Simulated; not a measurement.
# Al₂₄RuN₂₄O₄: single-point calculation (part 1 of 3)

System: Al₂₄RuN₂₄O₄ (slab, 53 atoms in the cell).
Method: DFT PBE+D3(BJ), scalar-relativistic, plane waves, PAW, no spin polarisation.

The structure derives from an entry of the Crystallography Open Database. It belongs to a series of runs on one base structure; here: the whole at its places in the relaxed adsorbed structure.

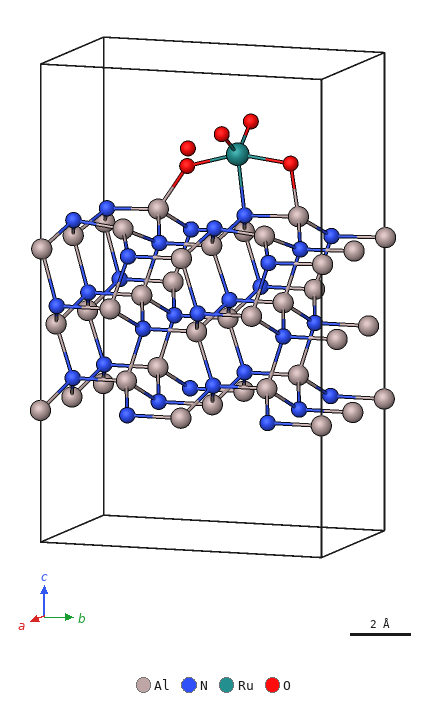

*The structure as given in the input (ball-and-stick view of the cell of the calculation, with the vacuum cut short, seen slightly off an axis). An atom can appear more than once, as a periodic image.*

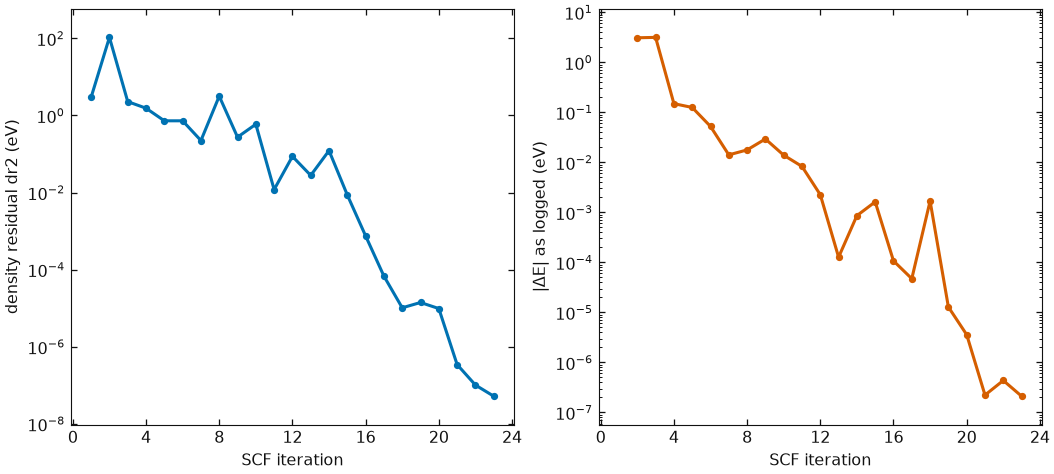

*Convergence of the self-consistent field: density residual dr2 and size of the energy change against the SCF iteration.*

The residual falls unevenly and jumps up by a factor of two or more 5 times on the way down.

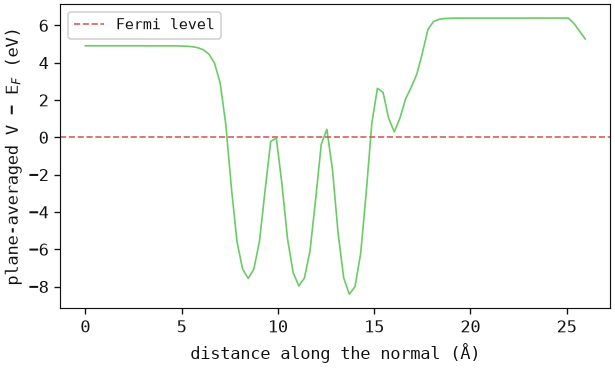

*Plane average of the electrostatic potential energy of an electron across the cell, from the Fermi level.*

The vacuum level lies 6.39 eV above the Fermi level on the upper side and 4.91 eV on the lower.

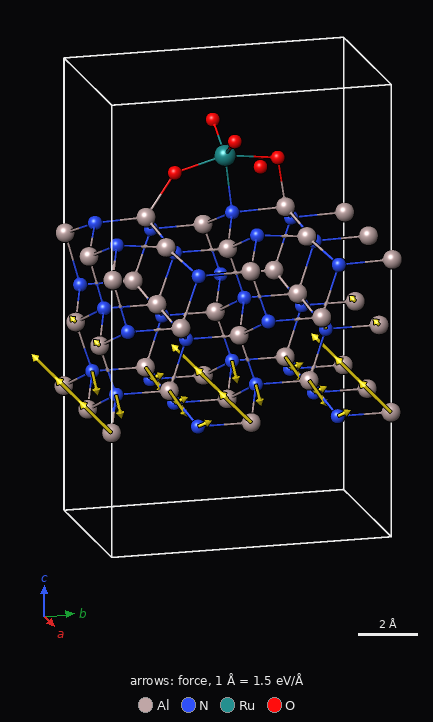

*Forces on the atoms as yellow arrows (ball-and-stick view of the cell of the calculation, with the vacuum cut short, seen slightly off an axis); the smallest are left out.*

The largest act on Al1, Al3 (2.61 eV/Å); Al2, Al4 (2.60 eV/Å); Al10, Al12 (1.86 eV/Å); Al11 (1.85 eV/Å), among others. Atoms are counted from 1 in the order of the input and aren't labelled in the picture. The geometry is not a stationary point of this energy.

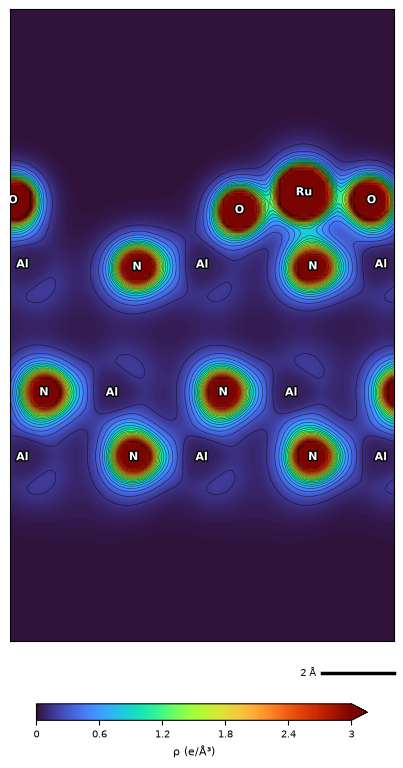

*Valence pseudo-density on the (100) plane of the calculation cell, a cut from vacuum to vacuum.*

Atoms in the plane: Al, N, Ru and O. Al–O (1.80 Å): ρ at the midpoint is about 0.74 e/Å³. Ru–N (2.07 Å): ρ at the midpoint is about 0.86 e/Å³. Al–N (1.82 Å): ρ is about 0.78 e/Å³ halfway. Ru–O (1.86 Å): the density is about 1.3 e/Å³ at the midpoint. Al–N (1.89 Å): ρ at the midpoint is about 0.68 e/Å³. The density dies away to nearly zero in the vacuum. Core electrons are frozen (PAW), so the fields are smoothed inside the atomic spheres.

These pictures come from the run below.

Input file
```yaml
crystal:
  lattice:
    - [6.2188310357, 0.0, 0.0]
    - [0.0, 9.957569126, 0.0]
    - [0.0, 0.0, 26.2577766019]
  atoms:
    - { symbol: Al, position: [0.5, 0.9992212451, 0.3046716454] }
    - { symbol: Al, position: [0.5, 0.4992212451, 0.3046716454] }
    - { symbol: Al, position: [0.0, 0.9992212451, 0.3046716454] }
    - { symbol: Al, position: [0.0, 0.4992212451, 0.3046716454] }
    - { symbol: "N", position: [0.5, 0.3082787549, 0.3046716454] }
    - { symbol: "N", position: [0.5, 0.8082787549, 0.3046716454] }
    - { symbol: "N", position: [0.0, 0.3082787549, 0.3046716454] }
    - { symbol: "N", position: [0.0, 0.8082787549, 0.3046716454] }
    - { symbol: Al, position: [0.75, 0.2492212451, 0.3388562207] }
    - { symbol: Al, position: [0.75, 0.7492212451, 0.3388562207] }
    - { symbol: Al, position: [0.25, 0.2492212451, 0.3388562207] }
    - { symbol: Al, position: [0.25, 0.7492212451, 0.3388562207] }
    - { symbol: "N", position: [0.75, 0.0582787549, 0.3388562207] }
    - { symbol: "N", position: [0.75, 0.5582787549, 0.3388562207] }
    - { symbol: "N", position: [0.25, 0.0582787549, 0.3388562207] }
    - { symbol: "N", position: [0.25, 0.5582787549, 0.3388562207] }
    - { symbol: Al, position: [0.75, 0.9992212451, 0.4072253715] }
    - { symbol: Al, position: [0.75, 0.4992212451, 0.4072253715] }
    - { symbol: Al, position: [0.25, 0.9992212451, 0.4072253715] }
    - { symbol: Al, position: [0.25, 0.4992212451, 0.4072253715] }
    - { symbol: "N", position: [0.75, 0.3082787549, 0.4072253715] }
    - { symbol: "N", position: [0.75, 0.8082787549, 0.4072253715] }
    - { symbol: "N", position: [0.25, 0.3082787549, 0.4072253715] }
    - { symbol: "N", position: [0.25, 0.8082787549, 0.4072253715] }
    - { symbol: Al, position: [0.0013697818, 0.247671996, 0.4402992073] }
    - { symbol: Al, position: [0.0013815734, 0.7511617449, 0.440739442] }
    - { symbol: Al, position: [0.4986367875, 0.2476627448, 0.4402949368] }
    - { symbol: Al, position: [0.4986306261, 0.7511852186, 0.4407395417] }
    - { symbol: "N", position: [0.0002004574, 0.0575712752, 0.4401969664] }
    - { symbol: "N", position: [0.0014379001, 0.5598852769, 0.4404504731] }
    - { symbol: "N", position: [0.4998021901, 0.0575796241, 0.4401933723] }
    - { symbol: "N", position: [0.498565238, 0.5598999035, 0.4404581577] }
    - { symbol: Al, position: [-4.41363e-05, 1.0039041416, 0.5122918883] }
    - { symbol: Al, position: [-0.0090811483, 0.4990571556, 0.5096453625] }
    - { symbol: Al, position: [0.5000465267, 1.0039765352, 0.5122924752] }
    - { symbol: Al, position: [0.5090965388, 0.4990315321, 0.5096479844] }
    - { symbol: "N", position: [-0.0010743353, 0.3110883409, 0.5089332263] }
    - { symbol: "N", position: [0.0027665146, 0.8118334839, 0.5105448328] }
    - { symbol: "N", position: [0.5010874344, 0.3110714785, 0.5089323708] }
    - { symbol: "N", position: [0.497265003, 0.8118560955, 0.5105520112] }
    - { symbol: Al, position: [0.2499953601, 0.2508125285, 0.5426333814] }
    - { symbol: Al, position: [0.2500046872, 0.7495770607, 0.5428470089] }
    - { symbol: Al, position: [0.750015877, 0.2373542038, 0.5340255473] }
    - { symbol: Al, position: [0.7500228401, 0.7406814868, 0.5348358421] }
    - { symbol: "N", position: [0.2499787128, 0.0680798781, 0.539982406] }
    - { symbol: "N", position: [0.2500072324, 0.5585178113, 0.5404875416] }
    - { symbol: "N", position: [0.7500237164, 0.0606770331, 0.5419214045] }
    - { symbol: "N", position: [0.7499981213, 0.5626988405, 0.5413321647] }
    - { symbol: Ru, position: [0.250266978, 0.5334589636, 0.6187697256] }
    - { symbol: O, position: [0.4818755118, 0.5286522586, 0.6525413546] }
    - { symbol: O, position: [0.2500381627, 0.7218239744, 0.6104772119] }
    - { symbol: O, position: [0.019398592, 0.5286480299, 0.6528291634] }
    - { symbol: O, position: [0.2499529782, 0.3535716903, 0.6000624956] }
basis:
  ecutwfc: 420
kpoints:
  mp_grid: { grid: [3, 2, 1] }
hamiltonian:
  xc: pbe
  dispersion: d3bj
scf:
  occupations: { method: gaussian, width: 0.05 }
output:
  forces: true
  eigenvalues: true
  write_density: true
  volumetric_format: npy
efield:
  axis: 3
  dipole_correction: true
  ramp_width: 0.04
```

Launch command:
```bash
dft run input.yaml --threads 4 --pin off --max-ram 10240MiB --backend cpu --events-out ev --progress --plain --runs-dir out
```

The program's output
```
Engine: dft, aarch64-unknown-linux-gnu
Pseudopotentials: kind: paw
Pseudopotential: Al, paw, valence charge 3, recommended cutoff 420 eV (normal), Al.paw
Pseudopotential: N, paw, valence charge 5, recommended cutoff 420 eV (normal), N.paw
Pseudopotential: Ru, paw, valence charge 16, recommended cutoff 420 eV (normal), Ru.paw
Pseudopotential: O, paw, valence charge 6, recommended cutoff 420 eV (normal), O.paw
Functional definition: PBE
  parameter kappa = 0.804
  parameter beta = 0.06672455060314922
  exchange = pbe_x(kappa = kappa, mu = beta*pi^2/3)
  correlation = pbe_c(beta = beta)
Crystal: 53 atoms, lattice volume = 1625.998 Å³
Basis set: ecut = 420 eV, 31843 PW (Γ), exchange–correlation on 90×144×360 points (8 copies of the dense FFT grid, shifted against one another)
Bands: 169, of which v1, the nominal top of the filled ones, is band 116 counted from 1 (115 counted from 0)
Symmetry: 1 space group operations
Space group: P1 (ITA 1), of the structure as read, at distance tolerance 1.2e-4 Å
k-points: 4 of 6 (time reversal used)
Non-local potential: Al, projectors of the file, l = 0: 2, l = 1: 2, l = 2: 1
Non-local potential: N, projectors of the file, l = 0: 2, l = 1: 2, l = 2: 1
Non-local potential: Ru, projectors of the file, l = 0: 3, l = 1: 2, l = 2: 2, l = 3: 1
Non-local potential: O, projectors of the file, l = 0: 2, l = 1: 2, l = 2: 1
PAW form: soft (Blöchl's): semilocal exchange-correlation on the pseudo side does not see the compensation charge
PAW one-centre angular grid: Al, 110 points (default); XC on 64 Gauss nodes
PAW one-centre angular grid: N, 110 points (default); XC on 64 Gauss nodes
PAW one-centre angular grid: Ru, 590 points (default); XC on 64 Gauss nodes
PAW one-centre angular grid: O, 110 points (default); XC on 64 Gauss nodes
Initial density: superposition of atomic densities (neutral atoms: chi_scale 0, normalization atom), corrected by the library's trained network
Initial wavefunctions: pseudopotential atomic-orbital guess
Functional: x = pbe(κ = 0.804, μ = 0.2195149727645171), c = pbe(β = 0.06672455060314922)
```

The PBE+D3(BJ) single point behind this (53 atoms in its input) took 75 s (wall time) on 4 threads of Arm Neoverse V2, with a peak memory of 4.2 GiB. The host was shared, so the time is rough. The program was a development build.
